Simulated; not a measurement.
# Bands, cutoff and cost in G0W0 for SrHfO3 (Pm-3m)

Aim: see how the G0W0 gap of SrHfO3 (Pm-3m) on LDA moves with empty bands and screening cutoff, and what each rung costs.

Main program and level: unnamed code; G0W0 on LDA, plane waves, PAW.

## Step 1: Starting point

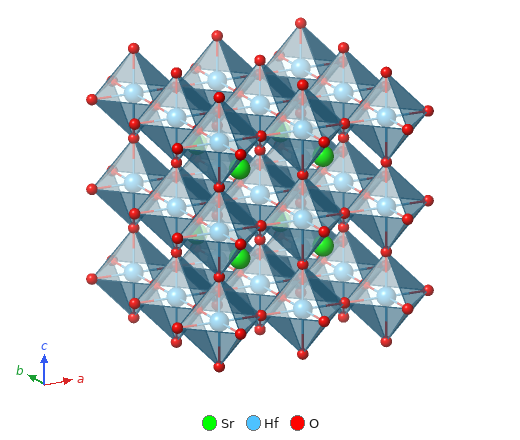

The cell as given, from a free direction (strontium green, hafnium blue, oxygen red). 2×2×2 cells are drawn. Some periodic images of atoms are drawn too.

Coordinates:

```cif
data_structure
_symmetry_space_group_name_H-M 'P 1'
_symmetry_Int_Tables_number 1
_cell_length_a 4.1138
_cell_length_b 4.1138
_cell_length_c 4.1138
_cell_angle_alpha 90.000
_cell_angle_beta 90.000
_cell_angle_gamma 90.000
_cell_volume 69.62
loop_
_atom_site_label
_atom_site_type_symbol
_atom_site_fract_x
_atom_site_fract_y
_atom_site_fract_z
_atom_site_occupancy
Sr1 Sr 0.50000 0.50000 0.50000 1
Hf2 Hf 0.00000 0.00000 0.00000 1
O3 O 0.50000 0.00000 0.00000 1
O4 O 0.00000 0.50000 0.00000 1
O5 O 0.00000 0.00000 0.50000 1
```

The cell and positions come from the Crystallography Open Database and are kept as given unless a step says otherwise. Spin-orbit coupling is left out unless a step names it. The default PAW set here is soft_1. Its files were made with PBE; for other functionals the partial waves and projectors stay those of PBE.

## Step 2: 90 empty bands, screening to 69 eV

G0W0 replaces the xc potential by the self-energy, built once from these orbitals. Only a window of levels is corrected, while the sums run over the empty bands that the input names.

File input.yaml:

```yaml
crystal:
  lattice:
    - [4.1138, 0.0, 0.0]
    - [0.0, 4.1138, 0.0]
    - [0.0, 0.0, 4.1138]
  atoms:
    - { symbol: Sr, position: [0.5, 0.5, 0.5] }
    - { symbol: Hf, position: [0.0, 0.0, 0.0] }
    - { symbol: O, position: [0.5, 0.0, 0.0] }
    - { symbol: O, position: [0.0, 0.5, 0.0] }
    - { symbol: O, position: [0.0, 0.0, 0.5] }
kpoints:
  mp_grid: { grid: [4, 4, 4] }
hamiltonian:
  xc: lda
  pseudopotentials: { kind: paw, paw: { folder: "./paw" } }
scf:
  occupations: { method: fixed }
gw:
  n_empty_bands: 90
  ecut_chi: 69
  qp_bands: [v2, c2]
  qp_kpoints: band_edges
  screening: { model: contour_deformation }
```

Command:

```console
$ dft run input.yaml --threads 3 --pin off --max-ram 92160MiB --backend cuda --events-out ev --progress --plain --runs-dir out --devices 1 --max-vram 13GiB
```

Numbers of over 12 decimals in the logs are rounded to 6 here.

The program printed:

```text
Warning: <dir> the record states the generating functional pbe (its physics header spells it `PBE`), which answers neither for hamiltonian.xc's functional nor for the lda family's — results may be inconsistent (PPs are generated against a specific XC)
Warning: <dir> the record states the generating functional pbe (its physics header spells it `PBE`), which answers neither for hamiltonian.xc's functional nor for the lda family's — results may be inconsistent (PPs are generated against a specific XC)
Warning: <dir> the record states the generating functional pbe (its physics header spells it `PBE`), which answers neither for hamiltonian.xc's functional nor for the lda family's — results may be inconsistent (PPs are generated against a specific XC)
GPUs: using 1 of 1 available (devices: 1).
Engine: dft, x86_64-unknown-linux-gnu
Pseudopotentials: kind: paw
Pseudopotential: Sr, paw, valence charge 10, recommended cutoff 420 eV (normal), <dir>
Pseudopotential: Hf, paw, valence charge 26, recommended cutoff 420 eV (normal), <dir>
Pseudopotential: O, paw, valence charge 6, recommended cutoff 420 eV (normal), <dir>
Functional definition: SPW92
  exchange = slater_x
  correlation = pw_c
device memory: the entry about to start is reckoned to put 1.1 GiB on a device that reports 78.5 GiB free (of which the cap on the GPU budget leaves the run 13.0 GiB)
GPU FFT provider: cuFFT
GPU libraries: cuBLAS 13.8.2, cuFFT 12.4.0, cuSOLVER 12.3.4
Crystal: 5 atoms, lattice volume = 69.619 Å³
Basis set: ecut = 420 eV, 1357 PW (Γ)
Bands: 33, of which v1, the nominal top of the filled ones, is band 27 counted from 1 (26 counted from 0)
Symmetry: 48 space group operations
Space group: Pm-3m (ITA 221), of the structure as read, at distance tolerance 4.1e-5 Å
k-points: 10 of 64
Non-local potential: Sr, projectors of the file, l = 0: 3, l = 1: 2, l = 2: 2
Non-local potential: Hf, projectors of the file, l = 0: 3, l = 1: 2, l = 2: 2, l = 3: 3
Non-local potential: O, projectors of the file, l = 0: 2, l = 1: 2, l = 2: 1
PAW form: soft (Blöchl's): semilocal exchange-correlation on the pseudo side does not see the compensation charge
PAW frozen core: Sr, regenerated for the run's functional, and the local potential with it (the file was generated under x = pbe(κ = 0.804, μ = 0.219515), c = pbe(β = 0.066725))
PAW frozen core: Hf, regenerated for the run's functional, and the local potential with it (the file was generated under x = pbe(κ = 0.804, μ = 0.219515), c = pbe(β = 0.066725))
PAW frozen core: O, regenerated for the run's functional, and the local potential with it (the file was generated under x = pbe(κ = 0.804, μ = 0.219515), c = pbe(β = 0.066725))
PAW one-centre angular grid: Sr, 110 points (default); XC on 64 Gauss nodes
PAW one-centre angular grid: Hf, 590 points (default); XC on 64 Gauss nodes
PAW one-centre angular grid: O, 110 points (default); XC on 64 Gauss nodes
Initial density: superposition of atomic densities (chi_scale 0.1, normalization cell, long waves kept (reshape's long-wave potential 0.00 eV rms))
Initial wavefunctions: pseudopotential atomic-orbital guess
GPU buffer pool allocated for 27000 grid points (all kernels)
GPU transforms: local potential and band sums: pruned to the plane-wave sphere, on 27×27×27
Functional: x = slater, c = lda
SCF iter   1: F=—  HF=-20598.510228 eV  |F-HF|=—  |Δ(HF+E_count)|=         —  Δρ=9.21e-2  dr2=4.90e0  ethr=3.10e-3  ⟨swp⟩=5.1  Hψ=1218  notcnv=0  defer=30
preconditioner: auto → Resta (q_TF=auto, 2.615 Å⁻¹)  ε∞=4.7  [insulator: Δε(μ)=2.129 eV  Ē_g=15.412 eV  n_scr=18 (ndim 8)  ℏωp=29.5 eV  f_vac=0.000  ε∞_Penn≈4.7]
SCF iter   2: F=—  HF=-20597.357231 eV  |F-HF|=—  |Δ(HF+E_count)|=    1.15e0  Δρ=3.39e-2  dr2=7.02e-1  ethr=3.10e-3  ⟨swp⟩=2.9  Hψ=739  notcnv=0  defer=31
SCF iter   3: F=—  HF=-20597.165274 eV  |F-HF|=—  |Δ(HF+E_count)|=   1.92e-1  Δρ=1.84e-2  dr2=2.08e-1  ethr=1.30e-3  ⟨swp⟩=2.0  Hψ=508  notcnv=0  defer=33
SCF iter   4: F=—  HF=-20597.118260 eV  |F-HF|=—  |Δ(HF+E_count)|=   4.70e-2  Δρ=5.76e-3  dr2=1.22e-2  ethr=3.85e-4  ⟨swp⟩=3.1  Hψ=633  notcnv=0  defer=36
SCF iter   5: F=—  HF=-20597.122392 eV  |F-HF|=—  |Δ(HF+E_count)|=   4.13e-3  Δρ=2.17e-3  dr2=2.86e-3  ethr=2.26e-5  ⟨swp⟩=2.1  Hψ=565  notcnv=0  defer=37
SCF iter   6: F=—  HF=-20597.121548 eV  |F-HF|=—  |Δ(HF+E_count)|=   8.44e-4  Δρ=3.79e-4  dr2=1.03e-4  ethr=5.29e-6  ⟨swp⟩=2.1  Hψ=607  notcnv=0  defer=37
SCF iter   7: F=—  HF=-20597.121632 eV  |F-HF|=—  |Δ(HF+E_count)|=   8.38e-5  Δρ=1.38e-4  dr2=1.28e-5  ethr=1.92e-7  ⟨swp⟩=2.2  Hψ=598  notcnv=0  defer=33
SCF iter   8: F=—  HF=-20597.121635 eV  |F-HF|=—  |Δ(HF+E_count)|=   3.27e-6  Δρ=4.13e-5  dr2=1.27e-6  ethr=2.37e-8  ⟨swp⟩=2.0  Hψ=539  notcnv=0  defer=24
SCF iter   9: F=-20597.121635 eV  HF=-20597.121635 eV  |F-HF|=4.68e-8  |Δ(HF+E_count)|=   3.58e-9  Δρ=8.65e-6  dr2=6.30e-8  ethr=1.85e-10  ⟨swp⟩=10.1  Hψ=1615  notcnv=0
SCF 1 converged in 9 iterations: F = -20597.121635 eV  dr2 = 6.30e-8
  greatest PAW one-centre occupation: 0.998 electrons in one spin orbital (limit 2), on the Hf atom at site 1 (counted from 0), in its partial waves of l = 3
device memory: the entry about to start is reckoned to put 1.5 GiB on a device that reports 77.9 GiB free (of which the cap on the GPU budget leaves the run 13.0 GiB)
NSCF: frozen V_eff on 10 k-points
the band table was solved once the SCF had ended and its energy, with any forces and stress, was formed, with the checks that follow a solve (1444 applications of the Hamiltonian). They found nothing against the state; the energy, forces and stress were not computed again (output.eigenvalues in the input reference)
device memory: the entry about to start is reckoned to put 2.0 GiB on a device that reports 77.5 GiB free (of which the cap on the GPU budget leaves the run 13.0 GiB)
NSCF: frozen V_eff on 10 k-points
G₀W₀ screening: q 1/10
[... further progress lines ...]
SCF converged after 9 iterations
Free energy (F): -20597.121635 eV
Harris-Foulkes:  -20597.121635 eV  (|F-HF|=4.68e-8)
Internal energy: -20597.121635 eV  (E = F + TS)
E sigma→0 (E₀):  -20597.121635 eV
Fermi energy:    10.024861 eV
--- Per-component energies (eV) ---
  E_band       = -169.301173
  E_kinetic    = 1142.345066
  E_local      = -9547.436490  (includes V_loc(G=0)·N_el)
  E_nonlocal   = 479.118148
  E_hartree    = 4346.843418
  E_xc         = -650.121963
  E_vxc        = -683.369512  (∫ρ·V_xc dr)
  E_paw        = -10506.986606  (= ΣΔE_a)
  E_vpaw       = -253.640357  (= ΣTr[D̂ρ^β])
  E_aug_tail   = 0.002473  (compensation charges beyond the density's cutoff)
  E_ewald      = -5863.927668
  E_core_change = 3.041987  (= ΣΔE_core)
  E_smearing   = -0.000000  (= −TS)
  E_closure    = -0.000000  (closes the sum)
  Σ components = -20597.121635   (vs F -20597.121635, Δ=0.00e0)
--- Band table (eV; the first three rows and the last of 10) ---
  k-point 0: bands = [... 23 lower, 9.0500, 9.8362, 9.8362, 9.8362, 13.6639, 13.6639, 13.6639, 14.5000, ... 2 higher]
  k-point 1: bands = [... 23 lower, 8.5163, 8.6845, 9.6996, 9.6996, 13.9101, 14.9759, 14.9759, 15.5409, ... 2 higher]
  k-point 2: bands = [... 23 lower, 7.9931, 8.3731, 9.6301, 9.6301, 14.2264, 16.4163, 16.5255, 16.5255, ... 2 higher]
  k-point 9: bands = [... 23 lower, 6.5012, 10.0249, 10.0249, 10.0249, 16.1883, 16.1883, 16.1883, 18.1515, ... 2 higher]
--- G₀W₀: contour deformation, 6 samples at zero and on the imaginary axis and 1 off it, 64 q-points, 90 empty bands' worth ---
  eigenvalues of the whole cell's RPA ε∞ on this k-mesh (on a slab, of 1 + 4πα/V) = 4.4820, 4.4820, 4.4820; static W/v taken at q = 0 is 0.223117
  bands read: the sum over 117 bands ends inside a degenerate multiplet in 2 slots, whose members it reads at an even weight; the widest, k=1: bands 117 to 118 (counted from 1) at 1/2 each
  gw.qp_kpoints: band_edges: 7 of 10 stored k-points solved, in 1 pass; an edge of the gap read off the rows below is read off those points alone
    valence top: of the k-points left out ik 6 came nearest to being solved in a further pass, in band 27 (counted from 1, as in the quasiparticle table): it holds the edge there only if its correction is more favourable than any solved in that band by at least 0.515 eV; those differ by 0.095 eV
    conduction bottom: of the k-points left out ik 3 came nearest to being solved in a further pass, in band 28 (counted from 1, as in the quasiparticle table): it holds the edge there only if its correction is more favourable than any solved in that band by at least 1.481 eV; those differ by 0.344 eV
    ik  band        ε_KS         Σx   Σc(E_QP)       V_xc       Z   E_QP_lin       E_QP  E_QP is
     0    26      9.8362   -27.9716     4.9051   -22.7656  0.7680     9.5343     9.5353  root
     0    27      9.8362   -27.9716     4.9051   -22.7656  0.7680     9.5343     9.5353  root
     0    28     13.6639    -9.7614    -4.2556   -15.5334  0.8284    15.2020    15.1803  root
     0    29     13.6639    -9.7614    -4.2556   -15.5334  0.8284    15.2020    15.1803  root
     1    26      9.6996   -27.8594     4.9122   -22.6297  0.7679     9.3809     9.3821  root
     1    27      9.6996   -27.8594     4.9122   -22.6297  0.7679     9.3809     9.3821  root
     1    28     13.9101   -10.0615    -4.3251   -15.9351  0.8263    15.4820    15.4586  root
     1    29     14.9759   -11.3810    -4.2342   -17.2559  0.8132    16.6464    16.6166  root
     2    26      9.6301   -27.8796     4.9441   -22.6055  0.7676     9.2986     9.3000  root
     2    27      9.6301   -27.8796     4.9441   -22.6055  0.7676     9.2986     9.3000  root
     2    28     14.2264   -10.6017    -4.4254   -16.6234  0.8226    15.8490    15.8226  root
     2    29     16.4163    -8.4178    -4.2908   -14.2316  0.8195    17.9656    17.9393  root
     5    26      9.1597   -28.1126     5.0813   -22.6453  0.7684     8.7718     8.7737  root
     5    27      9.9527   -25.4512     4.6436   -20.5605  0.7613     9.7049     9.7057  root
     5    28     16.4561   -13.2132    -4.4949   -19.5597  0.7909    18.3585    18.3077  root
     5    29     16.4561   -13.2132    -4.4949   -19.5597  0.7909    18.3585    18.3077  root
     7    26      9.3356   -24.7295     4.6081   -19.7643  0.7605     8.9768     8.9785  root
     7    27      9.5961   -25.0925     4.6388   -20.1370  0.7605     9.2781     9.2793  root
     7    28     15.8909   -11.2671    -4.4386   -17.3739  0.8084    17.5937    17.5591  root
     7    29     16.3317    -9.5938    -4.5013   -15.7205  0.8148    17.9896    17.9571  root
     8    26      9.4591   -24.9132     4.6228   -19.9504  0.7606     9.1176     9.1191  root
     8    27      9.9884   -25.5422     4.6527   -20.6485  0.7613     9.7466     9.7473  root
     8    28     16.4707    -7.9959    -4.4539   -14.0226  0.8271    18.0713    18.0434  root
     8    29     16.5236   -10.6249    -4.4259   -16.7479  0.8077    18.2576    18.2207  root
     9    26     10.0249   -25.6385     4.6635   -20.7402  0.7613     9.7893     9.7899  root
     9    27     10.0249   -25.6385     4.6635   -20.7402  0.7613     9.7893     9.7899  root
     9    28     16.1883    -7.6165    -4.4032   -13.5270  0.8313    17.7197    17.6955  root
     9    29     16.1883    -7.6165    -4.4032   -13.5270  0.8313    17.7197    17.6955  root
```

Run time: 20 s. Hardware: 1 × NVIDIA H100 80GB HBM3 (shared by 6 runs) with 3 threads of AMD EPYC 7R13 (Zen 3), shared host; peak memory 1 GiB; 5.8 s of CPU time.

The column dr2 measures how far the density is from self-consistency, as an energy; F and HF (Harris–Foulkes) agree once it is small.

Numbers from this step:

```yaml
bands_summed: 117
rpa_eps_infinity_on_this_mesh_eigenvalues: 4.482, 4.482, 4.482
plane_waves_in_the_screening_matrix: 81
q_points_in_the_mesh: 64
g0w0_gap_on_the_mesh: 5.390 eV
k_of_the_valence_top: -0.5, -0.5, -0.5
k_of_the_conduction_bottom: 0, 0, 0
starting_gap_on_the_mesh: 3.639 eV
z_at_the_valence_top: 0.7613
z_at_the_conduction_bottom: 0.8284
least_direct_g0w0_gap_on_the_computed_points: 5.645 eV
```

The gap on the mesh goes from 3.64 eV to 5.39 eV, a correction of +1.75 eV. Between the two edge states, bare exchange in place of the xc potential would open the gap by 10.67 eV, and correlation takes back 8.92 eV.

## Step 3: 256 empty bands, screening to 138 eV

Bands and screening cutoff are moved together, since each hides the error of the other.

Edit input.yaml of step 2 so:

```diff
@@ -19,4 +19,4 @@
 gw:
-  n_empty_bands: 90
-  ecut_chi: 69
+  n_empty_bands: 256
+  ecut_chi: 138
   qp_bands: [v2, c2]
```

The program printed:

```text
[...]
GPUs: using 1 of 1 available (devices: 1).
[...]
GPU FFT provider: cuFFT
GPU libraries: cuBLAS 13.8.2, cuFFT 12.4.0, cuSOLVER 12.3.4
Crystal: 5 atoms, lattice volume = 69.619 Å³
Basis set: ecut = 420 eV, 1357 PW (Γ)
Bands: 33, of which v1, the nominal top of the filled ones, is band 27 counted from 1 (26 counted from 0)
Symmetry: 48 space group operations
[...]
k-points: 10 of 64
[...]
GPU buffer pool allocated for 27000 grid points (all kernels)
[...]
SCF iter   1: F=—  HF=-20598.510228 eV  |F-HF|=—  |Δ(HF+E_count)|=         —  Δρ=9.21e-2  dr2=4.90e0  ethr=3.10e-3  ⟨swp⟩=5.1  Hψ=1218  notcnv=0  defer=30
[...]
SCF iter   9: F=-20597.121635 eV  HF=-20597.121635 eV  |F-HF|=4.68e-8  |Δ(HF+E_count)|=   3.58e-9  Δρ=8.65e-6  dr2=6.30e-8  ethr=1.85e-10  ⟨swp⟩=10.1  Hψ=1615  notcnv=0
SCF 1 converged in 9 iterations: F = -20597.121635 eV  dr2 = 6.30e-8
[...]
NSCF: frozen V_eff on 10 k-points
[...]
G₀W₀ screening: q 1/10
[... further progress lines ...]
SCF converged after 9 iterations
Free energy (F): -20597.121635 eV
[...]
Internal energy: -20597.121635 eV  (E = F + TS)
E sigma→0 (E₀):  -20597.121635 eV
Fermi energy:    10.024861 eV
[...]
--- Band table (eV; the first three rows and the last of 10) ---
  k-point 0: bands = [... 23 lower, 9.0500, 9.8362, 9.8362, 9.8362, 13.6639, 13.6639, 13.6639, 14.5000, ... 2 higher]
  k-point 1: bands = [... 23 lower, 8.5163, 8.6845, 9.6996, 9.6996, 13.9101, 14.9759, 14.9759, 15.5409, ... 2 higher]
  k-point 2: bands = [... 23 lower, 7.9931, 8.3731, 9.6301, 9.6301, 14.2264, 16.4163, 16.5255, 16.5255, ... 2 higher]
  k-point 9: bands = [... 23 lower, 6.5012, 10.0249, 10.0249, 10.0249, 16.1883, 16.1883, 16.1883, 18.1515, ... 2 higher]
[...]
0    26      9.8362   -27.9716     4.5725   -22.7656  0.7624     9.1980     9.2027  root
     0    27      9.8362   -27.9716     4.5725   -22.7656  0.7624     9.1980     9.2027  root
     0    28     13.6639    -9.7614    -4.5499   -15.5334  0.8256    14.8996    14.8860  root
     0    29     13.6639    -9.7614    -4.5499   -15.5334  0.8256    14.8996    14.8860  root
     1    26      9.6996   -27.8594     4.5819   -22.6297  0.7625     9.0468     9.0519  root
     1    27      9.6996   -27.8594     4.5819   -22.6297  0.7625     9.0468     9.0519  root
     1    28     13.9101   -10.0615    -4.6290   -15.9351  0.8232    15.1694    15.1547  root
     1    29     14.9759   -11.3810    -4.5688   -17.2559  0.8089    16.3002    16.2820  root
[...]
9    26     10.0249   -25.6385     4.3410   -20.7402  0.7536     9.4636     9.4675  root
     9    27     10.0249   -25.6385     4.3410   -20.7402  0.7536     9.4636     9.4675  root
     9    28     16.1883    -7.6165    -4.6367   -13.5270  0.8290    17.4787    17.4621  root
     9    29     16.1883    -7.6165    -4.6367   -13.5270  0.8290    17.4787    17.4621  root
```

Elapsed: 21 s, on 1 × NVIDIA H100 80GB HBM3 (shared by 6 runs) with 3 threads; peak memory 1.2 GiB.

Numbers from this step:

* bands summed: 283
* RPA ε∞ on this mesh (eigenvalues): 4.443, 4.443, 4.443
* plane waves in the screening matrix: 251
* q-points in the mesh: 64
* G0W0 gap on the mesh: 5.419 eV
* k of the valence top: -0.5, -0.5, -0.5
* k of the conduction bottom: 0, 0, 0
* starting gap on the mesh: 3.639 eV
* Z at the valence top: 0.7536
* Z at the conduction bottom: 0.8256
* least direct G0W0 gap on the computed points: 5.683 eV

Against the run with 4×4×4 mesh, 90 empty bands, screening to 69 eV, the gap moves by +0.03 eV.

## Step 4: 551 empty bands, screening to 230 eV

Edit input.yaml of step 3 so:

```diff
@@ -19,4 +19,4 @@
 gw:
-  n_empty_bands: 256
-  ecut_chi: 138
+  n_empty_bands: 551
+  ecut_chi: 230.0
   qp_bands: [v2, c2]
```

The program printed:

```text
[...]
GPUs: using 1 of 1 available (devices: 1).
[...]
GPU FFT provider: cuFFT
GPU libraries: cuBLAS 13.8.2, cuFFT 12.4.0, cuSOLVER 12.3.4
Crystal: 5 atoms, lattice volume = 69.619 Å³
Basis set: ecut = 420 eV, 1357 PW (Γ)
Bands: 33, of which v1, the nominal top of the filled ones, is band 27 counted from 1 (26 counted from 0)
Symmetry: 48 space group operations
[...]
k-points: 10 of 64
[...]
1    29     14.9759   -11.3810    -4.7140   -17.2559  0.8076    16.1509    16.1368  root
[...]
9    26     10.0249   -25.6385     4.1251   -20.7402  0.7496     9.2439     9.2516  root
     9    27     10.0249   -25.6385     4.1251   -20.7402  0.7496     9.2439     9.2516  root
     9    28     16.1883    -7.6165    -4.7538   -13.5270  0.8282    17.3585    17.3450  root
     9    29     16.1883    -7.6165    -4.7538   -13.5270  0.8282    17.3585    17.3450  root
[key lines of the parts left out:]
SCF converged after 9 iterations
Free energy (F): -20597.121635 eV
Fermi energy:    10.024861 eV
```

It took 14 s on 1 × NVIDIA H100 80GB HBM3 (shared by 6 runs) with 3 threads; peak memory 1.6 GiB; 14 s of CPU time.

This step gave:

* bands summed: 578
* RPA ε∞ on this mesh (eigenvalues): 4.422, 4.422, 4.422
* plane waves in the screening matrix: 515
* G0W0 gap on the mesh: 5.518 eV
* k of the valence top: -0.5, -0.5, -0.5
* k of the conduction bottom: 0, 0, 0
* starting gap on the mesh: 3.639 eV
* least direct G0W0 gap on the computed points: 5.795 eV

Against the run with 4×4×4 mesh, 256 empty bands, screening to 138 eV, the gap moves by +0.10 eV.

[end of part 1 of 2]

[Paths, hosts, dates, memory and timing lines, banners, echoed tables and standing remarks are left out of the program output.]

[Logs are printed without paths, hosts, clocks, repeated set-up lines and the standing remarks that a program may print on its own settings, such as how far it seeks lower states.]

[Runs of the session that timed out or met a known fault of the program may be left out.]

[Cells called generated may have been cut or substituted from an entry of the Crystallography Open Database or the Materials Project.]

[Hosts, paths, dates, database ids (printed as entryN), source tags and the programs' standing remarks are cut or masked in the printed files.]
